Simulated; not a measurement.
# Tin tetrachloride (SnCl4): one molecule under many settings, part 2 of 2

Gaussian basis; the settings change from run to run. Earlier steps stand in the parts before.

## (7) wB97X/def2-TZVPP

Set apart from the defaults: charge +1, multiplicity 2, a point charge of 1.00 e beside it, relativity set to none.

The input, in.yaml:

```yaml
crystal:
  periodic: [false, false, false]
  atoms:
    - {symbol: Cl, position_ang: [-1.086114, -0.176429, 1.993040]}
    - {symbol: Sn, position_ang: [0.009980, -0.014739, -0.008280]}
    - {symbol: Cl, position_ang: [1.909029, -1.288394, 0.057374]}
    - {symbol: Cl, position_ang: [-1.352422, -0.763152, -1.686551]}
    - {symbol: Cl, position_ang: [0.569429, 2.169016, -0.396983]}
basis:
  gaussian: {orbitals: def2-TZVPP, point_charges: [{charge: 1.00, position_ang: [5.546, -0.283, 0.549]}]}
total_charge: 1
magnetization: {spin_polarized: true, initial_magnetization: 1}
hamiltonian: {xc: {name: wB97X}, pseudopotentials: {relativity: none}}
output: {forces: true}
```

Run with:

```console
dft run in.yaml --threads 4 --pin off --events-out ev --progress --plain --max-ram 10444MiB
```

Log:

```text
Functional definition: wB97X
  name "wB97X"
  cite "Chai & Head-Gordon, J. Chem. Phys. 128, 084106 (2008) doi:10.1063/1.2834918"
  cite "Becke, J. Chem. Phys. 107, 8554 (1997) doi:10.1063/1.475007"
  parameter omega = 0.3/bohr
  parameter cx = 0.157706
  parameter cx1 = 0.726479
  parameter cx2 = 1.04760
  parameter cx3 = -5.70635
  parameter cx4 = 13.2794
  parameter css1 = -4.33879
  parameter css2 = 18.2308
  parameter css3 = -31.7430
  parameter css4 = 17.2901
  parameter cos1 = 2.37031
  parameter cos2 = -11.3995
  parameter cos3 = 6.58405
  parameter cos4 = -3.78132
  # The coefficients of nought are those of the uniform gas.
  exchange = spin_sum(e_x_unif_sr(omega)*poly(b97_u_x, 1 - cx, cx1, cx2, cx3, cx4)) + cx*exact_x_sr(omega)
      + exact_x_lr(omega)
  correlation = spin_sum(e_c_pw_same_spin*poly(b97_u_same, 1, css1, css2, css3, css4))
      + integral(e_c_pw_opposite_spin*poly(b97_u_opposite, 1, cos1, cos2, cos3, cos4))
1672 factors; their error is unknown
244 factors; integrals over basis functions are off by at most 2.5e-5 eV
mean field evaluation 1: about -55912.4004 eV, gradient 2.3e1 eV
mean field evaluation 2: about -55913.0846 eV, gradient 2.2e1 eV
mean field evaluation 4: about -55915.0140 eV, gradient 1.1e0 eV
mean field evaluation 8: about -55915.0363 eV, gradient 2.2e-1 eV
mean field evaluation 16: about -55915.0452 eV, gradient 1.5e-1 eV
mean field evaluation 32: about -55915.1654 eV, gradient 1.7e-5 eV
mean field -55915.16537603 eV, -2054.8444269089 hartree, gradient 5.9e-6 eV, S^2 0.760080; 6 other end points of the search recorded, 0 dependent functions left out
the calculation of the forces begins
reference -55915.16534417 eV, -2054.8444257381 hartree; 45, 44 occupied and 173, 174 virtual orbitals, 1672 factors
Total energy: -55915.16534417 eV, -2054.8444257381 hartree
Atom 0 at    -1.086114    -0.176429     1.993040 Å, force    -0.159313    -0.216503    -0.646260 eV/Å
Atom 1 at     0.009980    -0.014739    -0.008280 Å, force     1.890576     1.624892     2.178142 eV/Å
Atom 2 at     1.909029    -1.288394     0.057374 Å, force    -0.314249    -0.010794    -0.179780 eV/Å
Atom 3 at    -1.352422    -0.763152    -1.686551 Å, force    -1.372440    -0.689747    -1.262958 eV/Å
Atom 4 at     0.569429     2.169016    -0.396983 Å, force    -0.288705    -0.707182    -0.124186 eV/Å
Dipole moment:    -1.075766    -0.242828    -0.583582 e Å
```

Run time: 66 s. Hardware: 4 threads of Arm Neoverse V2, shared host; peak memory 1.9 GiB.

Largest force 3.310 eV/Å, ⟨S²⟩ 0.760.

## (8) CAM-B3LYP/def2-TZVPP

The input, in.yaml:

```yaml
crystal:
  periodic: [false, false, false]
  atoms:
    - {symbol: Cl, position_ang: [-1.086114, -0.176429, 1.993040]}
    - {symbol: Sn, position_ang: [0.009980, -0.014739, -0.008280]}
    - {symbol: Cl, position_ang: [1.909029, -1.288394, 0.057374]}
    - {symbol: Cl, position_ang: [-1.352422, -0.763152, -1.686551]}
    - {symbol: Cl, position_ang: [0.569429, 2.169016, -0.396983]}
basis:
  gaussian: {orbitals: def2-TZVPP}
hamiltonian: {xc: {name: CAM-B3LYP}}
```

Same command.

Log:

```text
Functional definition: CAM-B3LYP
  name "CAM-B3LYP"
  cite "Yanai, Tew & Handy, Chem. Phys. Lett. 393, 51 (2004) doi:10.1016/j.cplett.2004.06.011"
  cite "Iikura, Tsuneda, Yanai & Hirao, J. Chem. Phys. 115, 3540 (2001) doi:10.1063/1.1383587"
  cite "Becke, Phys. Rev. A 38, 3098 (1988) doi:10.1103/PhysRevA.38.3098"
  cite "Lee, Yang & Parr, Phys. Rev. B 37, 785 (1988) doi:10.1103/PhysRevB.37.785"
  cite "Vosko, Wilk & Nusair, Can. J. Phys. 58, 1200 (1980) doi:10.1139/p80-159"
  parameter alpha = 0.19
  parameter beta = 0.46
  parameter omega = 0.33/bohr
  parameter ac = 0.81
  # Exact exchange under (alpha + beta erf(omega r))/r, Becke's under what is left of 1/r.
  exchange = (1 - alpha - beta)*b88_x + beta*b88_x_sr(omega) + alpha*exact_x + beta*exact_x_lr(omega)
  correlation = (1 - ac)*vwn5_c + ac*lyp_c
1684 factors; their error is unknown
263 factors; integrals over basis functions are off by at most 1.3e-5 eV
mean field evaluation 1: about -55927.7465 eV, gradient 2.7e1 eV
mean field evaluation 2: about -55927.4756 eV, gradient 3.3e1 eV
mean field evaluation 4: about -55929.5298 eV, gradient 6.4e-1 eV
mean field evaluation 8: about -55929.6793 eV, gradient 1.3e-1 eV
mean field -55929.67929253 eV, -2055.3778035021 hartree, gradient 3.2e-5 eV, S^2 0.000000; 0 other end points of the search recorded, 0 dependent functions left out
reference -55929.67943483 eV, -2055.3778087317 hartree; 45, 45 occupied and 173, 173 virtual orbitals, 1684 factors
Total energy: -55929.67943483 eV, -2055.3778087317 hartree
```

Run time: 2.6 s. Hardware: 4 threads of Arm Neoverse V2, shared host; peak memory 0.72 GiB.

## (9) RPBE/def2-SVPD

This run has atoms shaken by 0.08 Å, finite nuclei, a point charge of 2.00 e beside it, D4 dispersion.

The input, in.yaml:

```yaml
crystal:
  periodic: [false, false, false]
  atoms:
    - {symbol: Cl, position_ang: [-1.051969, -0.179161, 1.846964]}
    - {symbol: Sn, position_ang: [-0.047909, -0.073878, -0.030692]}
    - {symbol: Cl, position_ang: [1.888745, -1.309330, 0.071651]}
    - {symbol: Cl, position_ang: [-1.407917, -0.806714, -1.541212]}
    - {symbol: Cl, position_ang: [0.562049, 2.118005, -0.402693]}
basis:
  gaussian: {orbitals: def2-SVPD, nuclear_model: gaussian, point_charges: [{charge: 2.00, position_ang: [4.430, 0.740, -0.956]}]}
hamiltonian: {xc: {name: RPBE}, dispersion: d4}
output: {forces: true}
```

Same command.

Log:

```text
Functional definition: RPBE
  name "RPBE"
  cite "Hammer, Hansen & Nørskov, Phys. Rev. B 59, 7413 (1999) doi:10.1103/PhysRevB.59.7413"
  cite "Perdew, Burke & Ernzerhof, Phys. Rev. Lett. 77, 3865 (1996) doi:10.1103/PhysRevLett.77.3865"
  parameter kappa = 0.804
  parameter beta = 0.06672455060314922
  exchange = rpbe_x(kappa = kappa, mu = beta*pi^2/3)
  correlation = pbe_c(beta = beta)
1457 factors; their error is unknown
mean field evaluation 1: about -55906.7791 eV, gradient 2.7e1 eV
mean field evaluation 2: about -55904.8012 eV, gradient 3.9e1 eV
mean field evaluation 4: about -55908.8503 eV, gradient 1.0e0 eV
mean field evaluation 8: about -55908.8536 eV, gradient 2.3e-2 eV
mean field evaluation 16: about -55908.8142 eV, gradient 5.4e-5 eV
mean field -55908.81420539 eV, -2054.6110256928 hartree, gradient 5.4e-5 eV, S^2 0.000000; 0 other end points of the search recorded, 0 dependent functions left out
the calculation of the forces begins
reference -55908.81425320 eV, -2054.6110274496 hartree; 45, 45 occupied and 95, 95 virtual orbitals, 1457 factors
Total energy: -55909.48870782 eV, -2054.6358131999 hartree
Atom 0 at    -1.051969    -0.179161     1.846964 Å, force    -1.835309    -0.257291     4.107405 eV/Å
Atom 1 at    -0.047909    -0.073878    -0.030692 Å, force     1.017223     1.458493    -0.992868 eV/Å
Atom 2 at     1.888745    -1.309330     0.071651 Å, force     3.236343    -0.151376    -0.502104 eV/Å
Atom 3 at    -1.407917    -0.806714    -1.541212 Å, force    -1.951479    -1.262308    -2.756979 eV/Å
Atom 4 at     0.562049     2.118005    -0.402693 Å, force     1.040949     1.022213    -0.398264 eV/Å
Dipole moment:    -1.628364    -0.306160     0.299712 e Å
```

Wall time 1.5 s (4 threads of Arm Neoverse V2, shared host).

Largest force 4.506 eV/Å, dipole 8.09 D.

## (10) B3LYP5/def2-TZVPP

Options: charge -1, multiplicity 2.

The input, in.yaml:

```yaml
crystal:
  periodic: [false, false, false]
  atoms:
    - {symbol: Cl, position_ang: [-1.086114, -0.176429, 1.993040]}
    - {symbol: Sn, position_ang: [0.009980, -0.014739, -0.008280]}
    - {symbol: Cl, position_ang: [1.909029, -1.288394, 0.057374]}
    - {symbol: Cl, position_ang: [-1.352422, -0.763152, -1.686551]}
    - {symbol: Cl, position_ang: [0.569429, 2.169016, -0.396983]}
basis:
  gaussian: {orbitals: def2-TZVPP}
total_charge: -1
magnetization: {spin_polarized: true, initial_magnetization: 1}
hamiltonian: {xc: {name: B3LYP5}}
```

Same command.

Log:

```text
Functional definition: B3LYP5
  name "B3LYP5"
  cite "Stephens, Devlin, Chabalowski & Frisch, J. Phys. Chem. 98, 11623 (1994) doi:10.1021/j100096a001"
  cite "Becke, Phys. Rev. A 38, 3098 (1988) doi:10.1103/PhysRevA.38.3098"
  cite "Lee, Yang & Parr, Phys. Rev. B 37, 785 (1988) doi:10.1103/PhysRevB.37.785"
  cite "Vosko, Wilk & Nusair, Can. J. Phys. 58, 1200 (1980) doi:10.1139/p80-159"
  parameter a0 = 0.2
  parameter ax = 0.72
  parameter ac = 0.81
  exchange = (1 - a0 - ax)*slater_x + ax*b88_x + a0*exact_x
  correlation = (1 - ac)*vwn5_c + ac*lyp_c
1684 factors; their error is unknown
mean field evaluation 1: about -55923.2001 eV, gradient 1.2e1 eV
mean field evaluation 2: about -55922.5023 eV, gradient 1.8e1 eV
mean field evaluation 4: about -55923.9114 eV, gradient 5.2e-1 eV
mean field evaluation 8: about -55924.0759 eV, gradient 1.8e-2 eV
mean field -55924.07593890 eV, -2055.1718840546 hartree, gradient 4.5e-6 eV, S^2 0.751630; 0 other end points of the search recorded, 0 dependent functions left out
reference -55924.07620181 eV, -2055.1718937162 hartree; 46, 45 occupied and 172, 173 virtual orbitals, 1684 factors
Total energy: -55924.07620181 eV, -2055.1718937162 hartree
```

Wall time 5.5 s (4 threads of Arm Neoverse V2, shared host); peak memory 1.1 GiB.

⟨S²⟩ 0.752.

## (11) The runs in one table

```
               level  charge  multiplicity               geometry  functions  energy (eV)   time
 B2PLYP/x2c-TZVPPall       0             1                relaxed        228  -218296.258   14 s
 r2SCAN0/def2-mTZVPP      -1             2                relaxed        144   -55927.463   12 s
    PBEsol/def2-SVPD       0             1                 shaken        140   -55809.827  1.2 s
      wB97M-V/STO-3G       0             1                relaxed         63  -211885.997  2.9 s
      B97/def2-TZVPP       0             1  relaxed, point charge        218   -55923.299  4.4 s
    wB97X/def2-TZVPP       1             2  relaxed, point charge        218   -55915.165   66 s
CAM-B3LYP/def2-TZVPP       0             1                relaxed        218   -55929.679  2.6 s
      RPBE/def2-SVPD       0             1   shaken, point charge        140   -55909.489  1.5 s
   B3LYP5/def2-TZVPP      -1             2                relaxed        218   -55924.076  5.5 s
```

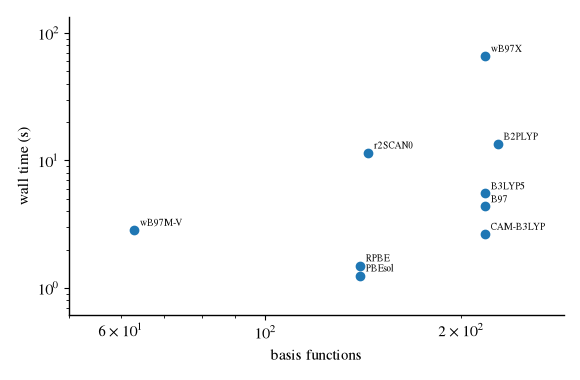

Wall time against the number of basis functions (shared host).

## (12) Outcome

This closing draws on all 2 parts.

| quantity | value |
| --- | --- |
| runs | 9 |
| quickest | PBEsol/def2-SVPD, 1.2 s |
| slowest | wB97X/def2-TZVPP, 66 s |
| spread of total energies, same state and geometry | 162366.6 eV |
| dipole, same state and geometry | 0.00 to 0.00 D |

What this shows: Run time spans a factor of 53, from PBEsol/def2-SVPD to wB97X/def2-TZVPP. The jobs differ in tasks and options as well as level. The totals spread over 162367 eV; they can't be compared across methods or bases. Some of these runs are scalar-relativistic and others not, which shifts the totals of all-electron atoms past neon by eV; core potentials, where a basis has them, take the core out of the total altogether. At the PBE0-D4/def2-TZVP geometry and in the same state, runs without warnings or point charges leave forces up to 0.22 eV/Å (B2PLYP/x2c-TZVPPall).
